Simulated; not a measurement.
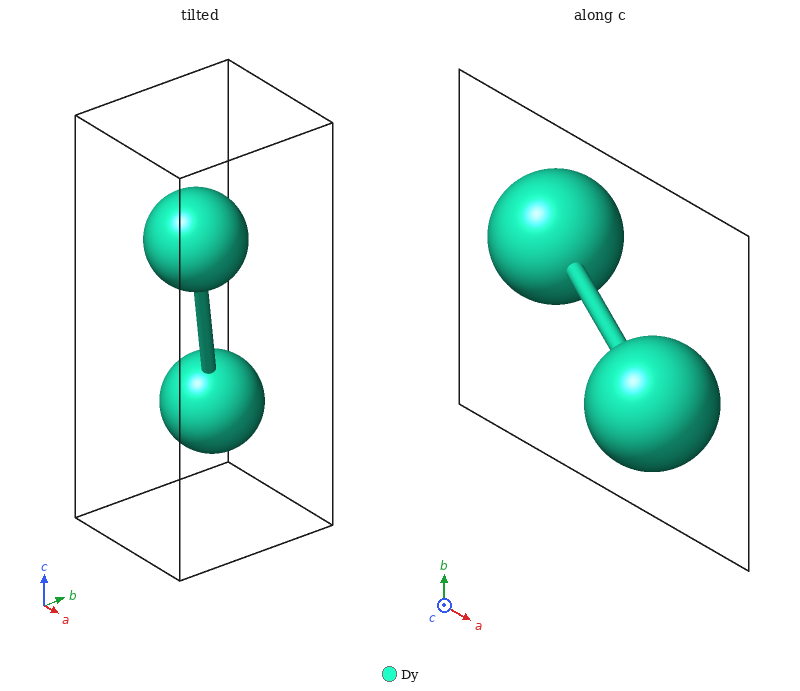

View slightly off an axis and along the c axis, drawn as a ball-and-stick model. The conventional unit cell is drawn as a box.

**How many atoms belong to the cell?**

2 (dysprosium), counting shared atoms by their share.

**Give the crystal system and centring.**

Primitive hexagonal.

**Describe the bonded network.**

The bonds build a three-dimensional framework.

Source of the structure: a structure as deposited in the Crystallography Open Database. Earlier steps of the study may have refined or changed the cell and positions. The program was used for an electronic-structure calculation on it.

Time and hardware: the PBE equation of state behind this (2 atoms in its input) took 36 s on 4 threads (processor not recorded). The program was a development build.
